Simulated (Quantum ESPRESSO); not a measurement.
# AgBr: electron bands

Bromargyrite (AgBr) in the cubic space group Fm3̄m; a = 5.775 Å. These bands were computed with PBE in Quantum ESPRESSO (a plane-wave cutoff of 1034 eV). Dots are the computed points. Zero is the top of the valence band.

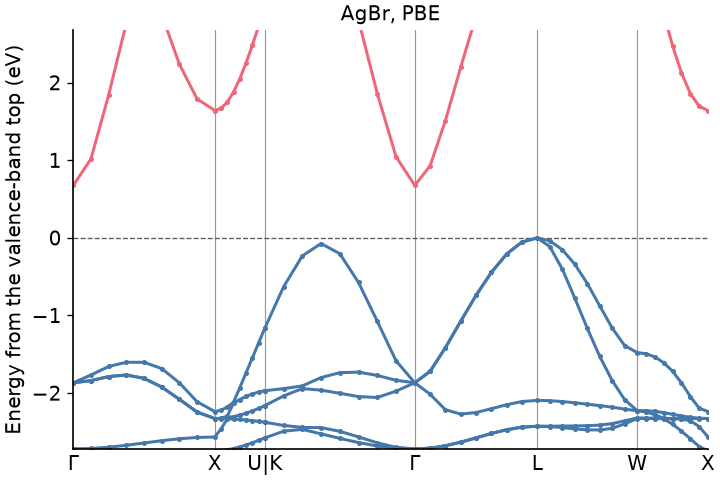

**Where on the path does the valence band peak?** At L.

**Where is the bottom of the conduction band?** At Γ.

**Is the gap on this path direct, and how large is it?** Indirect, 0.68 eV; the smallest vertical gap is 2.54 eV.

PBE as a rule gives too small a gap, so the measured one is probably larger. Spin–orbit coupling isn't included.

Measured cost of this study's runs, whether or not they are used above (Quantum ESPRESSO's pw.x, PBE, AgBr, 2 atoms, cutoff 76 Ry), all on 4 MPI ranks of Intel Xeon 6975P-C (Granite Rapids), shared host:

| run | k-mesh | wall time |
| --- | --- | --- |
| SCF | 6×6×6 | 7.9 s |
| bands at fixed density | – | 5.2 s |

Each time is that of one step. Some steps read the files of earlier runs, which need not all be listed here.

[This study's Quantum ESPRESSO runs used version 7.5.]
